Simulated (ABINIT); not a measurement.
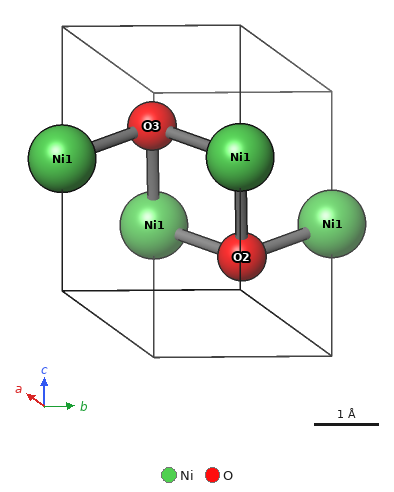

Figure 1. The structure (ball-and-stick view of the cell of the calculation, seen at an oblique angle; atoms are numbered from 1 in the order of the input). An atom can appear more than once, as a periodic image. Near neighbours in the periodic cell (some may lie outside the picture): Ni has 6 O at 1.88 Å; O has 3 Ni at 1.88 Å.

## Phonon calculation, with input and output: NiO₂ (part 1 of 3)

NiO₂ (P-3m1, 3 atoms in the cell), computed with Kohn-Sham DFT of a periodic cell, LDA, PseudoDojo NC SR LDA v0.4.1 standard, spin-polarised (ABINIT 10.8.3).

The structure derives from a Materials Project entry.

### Input file
```
# Datasets
ndtset 2

# Pseudopotentials
pp_dirpath "./"
pseudos "Ni.upf, O.upf"

# Structure
acell 3*1.0 Angstrom
rprim
     2.7987818650     0.0000000000     0.0000000000
    -1.3993909325     2.4238161948     0.0000000000
     0.0000000000     0.0000000000     4.6182730000
ntypat 2
znucl 28 8
natom 3
typat 1 2 2
xred
            0.0            0.0            1/2
            1/3            2/3   0.2939610000
            2/3            1/3   0.7060390000

# Plane-wave basis
ecut 46.0

# k points
ngkpt 8 8 4
nshiftk 1
shiftk 0.0 0.0 0.5

# Exchange and correlation
ixc 7

# Bands and occupations
nband 24
occopt 3
tsmear 0.00183747

# Spin
nsppol 2
spinat
     0.0000000000     0.0000000000     1.0000000000
     0.0000000000     0.0000000000     0.0000000000
     0.0000000000     0.0000000000     0.0000000000

# SCF cycle
nstep 80

# Output
prteig 0
prtebands 0
prtwf 0
prtden 0
prtpot 0

# Dataset 1: ground state
kptopt1 1
tolvrs1 1.0e-15
prtwf1 1
tolwfr1 1.0e-14
nbdbuf1 4
nline1 6

# Dataset 2: response at q = 0 to atomic displacements
rfphon2 1
rfatpol2 1 3
rfdir2 1 1 1
getwfk2 1
kptopt2 2
nqpt2 1
qpt2 0.0 0.0 0.0
tolvrs2 1.0e-8
```

### File mrgddb.in
```
merged_DDB
NiO2
2
runo_DS1_DDB
runo_DS2_DDB
```

### File anaddb.abi
```
ddb_filepath "merged_DDB"
output_file "anaddb.abo"
outdata_prefix "ana"
asr 1
chneut 0
dipdip 0
dieflag 0
enunit 0
eivec 1
nph1l 1
qph1l 0.0 0.0 0.0 1.0
```

Hardware: 4 threads of Arm Neoverse V2, 24 GiB of memory available, shared host.

Run as:
```bash
mpirun --bind-to none -np 4 abinit run.abi > log 2>&1
mrgddb < mrgddb.in > mrgddb.log 2>&1
anaddb anaddb.abi > anaddb.log 2>&1
```

### Log
```
.Version 10.8.3 of ABINIT
 DATASET    1 : space group P-3 m 1 (#164); Bravais hP (primitive hexag.)
================================================================================
 Values of the parameters that define the memory need for DATASET  1.
     intxc =       0    ionmov =       0      iscf =       7    lmnmax =       6
     lnmax =       6     mgfft =      54  mpssoang =       3    mqgrid =    3001
     natom =       3  nloc_mem =       1    nspden =       2   nspinor =       1
    nsppol =       2      nsym =      12    n1xccc =    2501    ntypat =       2
    occopt =       3   xclevel =       1
       mpw =        3170          nfft =       69984          nkpt =          30
================================================================================
================================================================================

 DATASET    2 : space group P-3 m 1 (#164); Bravais hP (primitive hexag.)
================================================================================
 Values of the parameters that define the memory need for DATASET  2 (RF).
     intxc =       0      iscf =       7    lmnmax =       6     lnmax =       6
     mgfft =      54  mpssoang =       3    mqgrid =    3001     natom =       3
  nloc_mem =       1    nspden =       2   nspinor =       1    nsppol =       2
      nsym =      12    n1xccc =    2501    ntypat =       2    occopt =       3
   xclevel =       1
      nfft =       69984          nkpt =         128
================================================================================
================================================================================

--------------------------------------------------------------------------------
------------- Echo of variables that govern the present computation ------------
--------------------------------------------------------------------------------
 -outvars: echo values of preprocessed input variables --------
            acell      1.8897261259E+00  1.8897261259E+00  1.8897261259E+00 Bohr
              amu      5.86900000E+01  1.59994000E+01
             ecut      4.60000000E+01 Hartree
           getwfk1          0
           getwfk2          1
              ixc           7
           jdtset        1    2
                       outvar_i_n : Printing only first  50 k-points.
           kptopt1          1
           kptopt2          2
         kptrlatt        8    0    0      0    8    0      0    0    4
          kptrlen      3.49090846E+01
            natom           3
            nband1         24
            nband2         24
           nbdbuf1          4
           nbdbuf2          2
           ndtset           2
            ngfft          36      36      54
             nkpt1         30
             nkpt2        128
            nline1          6
            nline2          4
             nqpt1          0
             nqpt2          1
           nspden           2
           nsppol           2
            nstep          80
             nsym          12
           ntypat           2
                       prtocc : prtvol=0, do not print more k-points.
                       1.000000  1.000000  1.000000  1.000000  1.000000  1.000000
                       1.000000  1.000000  1.000000  1.000000  1.000000  1.000000
                       1.000000  1.000000  1.000000  0.000000  0.000000  0.000000
                       0.000000  0.000000  0.000000  0.000000  0.000000  0.000000
                       1.000000  1.000000  1.000000  1.000000  1.000000  1.000000
                       1.000000  1.000000  1.000000  1.000000  1.000000  1.000000
                       1.000000  1.000000  1.000000  0.000000  0.000000  0.000000
                       0.000000  0.000000  0.000000  0.000000  0.000000  0.000000
                       1.000000  1.000000  1.000000  1.000000  1.000000  1.000000
                       1.000000  1.000000  1.000000  1.000000  1.000000  1.000000
                       1.000000  1.000000  1.000000  0.000000  0.000000  0.000000
                       0.000000  0.000000  0.000000  0.000000  0.000000  0.000000
                       1.000000  1.000000  1.000000  1.000000  1.000000  1.000000
                       1.000000  1.000000  1.000000  1.000000  1.000000  1.000000
                       1.000000  1.000000  1.000000  0.000000  0.000000  0.000000
                       0.000000  0.000000  0.000000  0.000000  0.000000  0.000000
                       1.000000  1.000000  1.000000  1.000000  1.000000  1.000000
                       1.000000  1.000000  1.000000  1.000000  1.000000  1.000000
                       1.000000  1.000000  1.000000  0.000000  0.000000  0.000000
                       0.000000  0.000000  0.000000  0.000000  0.000000  0.000000
                       1.000000  1.000000  1.000000  1.000000  1.000000  1.000000
                       1.000000  1.000000  1.000000  1.000000  1.000000  1.000000
                       1.000000  1.000000  1.000000  0.000000  0.000000  0.000000
                       0.000000  0.000000  0.000000  0.000000  0.000000  0.000000
                       1.000000  1.000000  1.000000  1.000000  1.000000  1.000000
                       1.000000  1.000000  1.000000  1.000000  1.000000  1.000000
                       1.000000  1.000000  1.000000  0.000000  0.000000  0.000000
                       0.000000  0.000000  0.000000  0.000000  0.000000  0.000000
                       1.000000  1.000000  1.000000  1.000000  1.000000  1.000000
                       1.000000  1.000000  1.000000  1.000000  1.000000  1.000000
                       1.000000  1.000000  1.000000  0.000000  0.000000  0.000000
                       0.000000  0.000000  0.000000  0.000000  0.000000  0.000000
                       1.000000  1.000000  1.000000  1.000000  1.000000  1.000000
                       1.000000  1.000000  1.000000  1.000000  1.000000  1.000000
                       1.000000  1.000000  1.000000  0.000000  0.000000  0.000000
                       0.000000  0.000000  0.000000  0.000000  0.000000  0.000000
                       1.000000  1.000000  1.000000  1.000000  1.000000  1.000000
                       1.000000  1.000000  1.000000  1.000000  1.000000  1.000000
                       1.000000  1.000000  1.000000  0.000000  0.000000  0.000000
                       0.000000  0.000000  0.000000  0.000000  0.000000  0.000000
                       1.000000  1.000000  1.000000  1.000000  1.000000  1.000000
                       1.000000  1.000000  1.000000  1.000000  1.000000  1.000000
                       1.000000  1.000000  1.000000  0.000000  0.000000  0.000000
                       0.000000  0.000000  0.000000  0.000000  0.000000  0.000000
                       1.000000  1.000000  1.000000  1.000000  1.000000  1.000000
                       1.000000  1.000000  1.000000  1.000000  1.000000  1.000000
                       1.000000  1.000000  1.000000  0.000000  0.000000  0.000000
                       0.000000  0.000000  0.000000  0.000000  0.000000  0.000000
                       1.000000  1.000000  1.000000  1.000000  1.000000  1.000000
                       1.000000  1.000000  1.000000  1.000000  1.000000  1.000000
                       1.000000  1.000000  1.000000  0.000000  0.000000  0.000000
                       0.000000  0.000000  0.000000  0.000000  0.000000  0.000000
                       1.000000  1.000000  1.000000  1.000000  1.000000  1.000000
                       1.000000  1.000000  1.000000  1.000000  1.000000  1.000000
                       1.000000  1.000000  1.000000  0.000000  0.000000  0.000000
                       0.000000  0.000000  0.000000  0.000000  0.000000  0.000000
                       1.000000  1.000000  1.000000  1.000000  1.000000  1.000000
                       1.000000  1.000000  1.000000  1.000000  1.000000  1.000000
                       1.000000  1.000000  1.000000  0.000000  0.000000  0.000000
                       0.000000  0.000000  0.000000  0.000000  0.000000  0.000000
                       1.000000  1.000000  1.000000  1.000000  1.000000  1.000000
                       1.000000  1.000000  1.000000  1.000000  1.000000  1.000000
                       1.000000  1.000000  1.000000  0.000000  0.000000  0.000000
                       0.000000  0.000000  0.000000  0.000000  0.000000  0.000000
                       1.000000  1.000000  1.000000  1.000000  1.000000  1.000000
                       1.000000  1.000000  1.000000  1.000000  1.000000  1.000000
                       1.000000  1.000000  1.000000  0.000000  0.000000  0.000000
                       0.000000  0.000000  0.000000  0.000000  0.000000  0.000000
                       1.000000  1.000000  1.000000  1.000000  1.000000  1.000000
                       1.000000  1.000000  1.000000  1.000000  1.000000  1.000000
                       1.000000  1.000000  1.000000  0.000000  0.000000  0.000000
                       0.000000  0.000000  0.000000  0.000000  0.000000  0.000000
                       1.000000  1.000000  1.000000  1.000000  1.000000  1.000000
                       1.000000  1.000000  1.000000  1.000000  1.000000  1.000000
                       1.000000  1.000000  1.000000  0.000000  0.000000  0.000000
                       0.000000  0.000000  0.000000  0.000000  0.000000  0.000000
                       1.000000  1.000000  1.000000  1.000000  1.000000  1.000000
                       1.000000  1.000000  1.000000  1.000000  1.000000  1.000000
                       1.000000  1.000000  1.000000  0.000000  0.000000  0.000000
                       0.000000  0.000000  0.000000  0.000000  0.000000  0.000000
                       1.000000  1.000000  1.000000  1.000000  1.000000  1.000000
                       1.000000  1.000000  1.000000  1.000000  1.000000  1.000000
                       1.000000  1.000000  1.000000  0.000000  0.000000  0.000000
                       0.000000  0.000000  0.000000  0.000000  0.000000  0.000000
                       1.000000  1.000000  1.000000  1.000000  1.000000  1.000000
                       1.000000  1.000000  1.000000  1.000000  1.000000  1.000000
                       1.000000  1.000000  1.000000  0.000000  0.000000  0.000000
                       0.000000  0.000000  0.000000  0.000000  0.000000  0.000000
                       1.000000  1.000000  1.000000  1.000000  1.000000  1.000000
                       1.000000  1.000000  1.000000  1.000000  1.000000  1.000000
                       1.000000  1.000000  1.000000  0.000000  0.000000  0.000000
                       0.000000  0.000000  0.000000  0.000000  0.000000  0.000000
                       1.000000  1.000000  1.000000  1.000000  1.000000  1.000000
                       1.000000  1.000000  1.000000  1.000000  1.000000  1.000000
                       1.000000  1.000000  1.000000  0.000000  0.000000  0.000000
                       0.000000  0.000000  0.000000  0.000000  0.000000  0.000000
                       1.000000  1.000000  1.000000  1.000000  1.000000  1.000000
                       1.000000  1.000000  1.000000  1.000000  1.000000  1.000000
                       1.000000  1.000000  1.000000  0.000000  0.000000  0.000000
                       0.000000  0.000000  0.000000  0.000000  0.000000  0.000000
                       1.000000  1.000000  1.000000  1.000000  1.000000  1.000000
                       1.000000  1.000000  1.000000  1.000000  1.000000  1.000000
                       1.000000  1.000000  1.000000  0.000000  0.000000  0.000000
                       0.000000  0.000000  0.000000  0.000000  0.000000  0.000000
                       1.000000  1.000000  1.000000  1.000000  1.000000  1.000000
                       1.000000  1.000000  1.000000  1.000000  1.000000  1.000000
                       1.000000  1.000000  1.000000  0.000000  0.000000  0.000000
                       0.000000  0.000000  0.000000  0.000000  0.000000  0.000000
                       1.000000  1.000000  1.000000  1.000000  1.000000  1.000000
                       1.000000  1.000000  1.000000  1.000000  1.000000  1.000000
                       1.000000  1.000000  1.000000  0.000000  0.000000  0.000000
                       0.000000  0.000000  0.000000  0.000000  0.000000  0.000000
                       1.000000  1.000000  1.000000  1.000000  1.000000  1.000000
                       1.000000  1.000000  1.000000  1.000000  1.000000  1.000000
                       1.000000  1.000000  1.000000  0.000000  0.000000  0.000000
                       0.000000  0.000000  0.000000  0.000000  0.000000  0.000000
                       1.000000  1.000000  1.000000  1.000000  1.000000  1.000000
                       1.000000  1.000000  1.000000  1.000000  1.000000  1.000000
                       1.000000  1.000000  1.000000  0.000000  0.000000  0.000000
                       0.000000  0.000000  0.000000  0.000000  0.000000  0.000000
                       1.000000  1.000000  1.000000  1.000000  1.000000  1.000000
                       1.000000  1.000000  1.000000  1.000000  1.000000  1.000000
                       1.000000  1.000000  1.000000  0.000000  0.000000  0.000000
                       0.000000  0.000000  0.000000  0.000000  0.000000  0.000000
                       1.000000  1.000000  1.000000  1.000000  1.000000  1.000000
                       1.000000  1.000000  1.000000  1.000000  1.000000  1.000000
                       1.000000  1.000000  1.000000  0.000000  0.000000  0.000000
                       0.000000  0.000000  0.000000  0.000000  0.000000  0.000000
                       1.000000  1.000000  1.000000  1.000000  1.000000  1.000000
                       1.000000  1.000000  1.000000  1.000000  1.000000  1.000000
                       1.000000  1.000000  1.000000  0.000000  0.000000  0.000000
                       0.000000  0.000000  0.000000  0.000000  0.000000  0.000000
                       1.000000  1.000000  1.000000  1.000000  1.000000  1.000000
                       1.000000  1.000000  1.000000  1.000000  1.000000  1.000000
                       1.000000  1.000000  1.000000  0.000000  0.000000  0.000000
                       0.000000  0.000000  0.000000  0.000000  0.000000  0.000000
                       1.000000  1.000000  1.000000  1.000000  1.000000  1.000000
                       1.000000  1.000000  1.000000  1.000000  1.000000  1.000000
                       1.000000  1.000000  1.000000  0.000000  0.000000  0.000000
                       0.000000  0.000000  0.000000  0.000000  0.000000  0.000000
                       1.000000  1.000000  1.000000  1.000000  1.000000  1.000000
                       1.000000  1.000000  1.000000  1.000000  1.000000  1.000000
                       1.000000  1.000000  1.000000  0.000000  0.000000  0.000000
                       0.000000  0.000000  0.000000  0.000000  0.000000  0.000000
                       1.000000  1.000000  1.000000  1.000000  1.000000  1.000000
                       1.000000  1.000000  1.000000  1.000000  1.000000  1.000000
                       1.000000  1.000000  1.000000  0.000000  0.000000  0.000000
                       0.000000  0.000000  0.000000  0.000000  0.000000  0.000000
                       1.000000  1.000000  1.000000  1.000000  1.000000  1.000000
                       1.000000  1.000000  1.000000  1.000000  1.000000  1.000000
                       1.000000  1.000000  1.000000  0.000000  0.000000  0.000000
                       0.000000  0.000000  0.000000  0.000000  0.000000  0.000000
                       1.000000  1.000000  1.000000  1.000000  1.000000  1.000000
                       1.000000  1.000000  1.000000  1.000000  1.000000  1.000000
                       1.000000  1.000000  1.000000  0.000000  0.000000  0.000000
                       0.000000  0.000000  0.000000  0.000000  0.000000  0.000000
                       1.000000  1.000000  1.000000  1.000000  1.000000  1.000000
                       1.000000  1.000000  1.000000  1.000000  1.000000  1.000000
                       1.000000  1.000000  1.000000  0.000000  0.000000  0.000000
                       0.000000  0.000000  0.000000  0.000000  0.000000  0.000000
                       1.000000  1.000000  1.000000  1.000000  1.000000  1.000000
                       1.000000  1.000000  1.000000  1.000000  1.000000  1.000000
                       1.000000  1.000000  1.000000  0.000000  0.000000  0.000000
                       0.000000  0.000000  0.000000  0.000000  0.000000  0.000000
                       1.000000  1.000000  1.000000  1.000000  1.000000  1.000000
                       1.000000  1.000000  1.000000  1.000000  1.000000  1.000000
                       1.000000  1.000000  1.000000  0.000000  0.000000  0.000000
                       0.000000  0.000000  0.000000  0.000000  0.000000  0.000000
                       1.000000  1.000000  1.000000  1.000000  1.000000  1.000000
                       1.000000  1.000000  1.000000  1.000000  1.000000  1.000000
                       1.000000  1.000000  1.000000  0.000000  0.000000  0.000000
                       0.000000  0.000000  0.000000  0.000000  0.000000  0.000000
                       1.000000  1.000000  1.000000  1.000000  1.000000  1.000000
                       1.000000  1.000000  1.000000  1.000000  1.000000  1.000000
```

Timing: the LDA phonon run behind this took 8.1 min on 4 MPI ranks of Arm Neoverse V2. The machine was shared, so the time is rough.
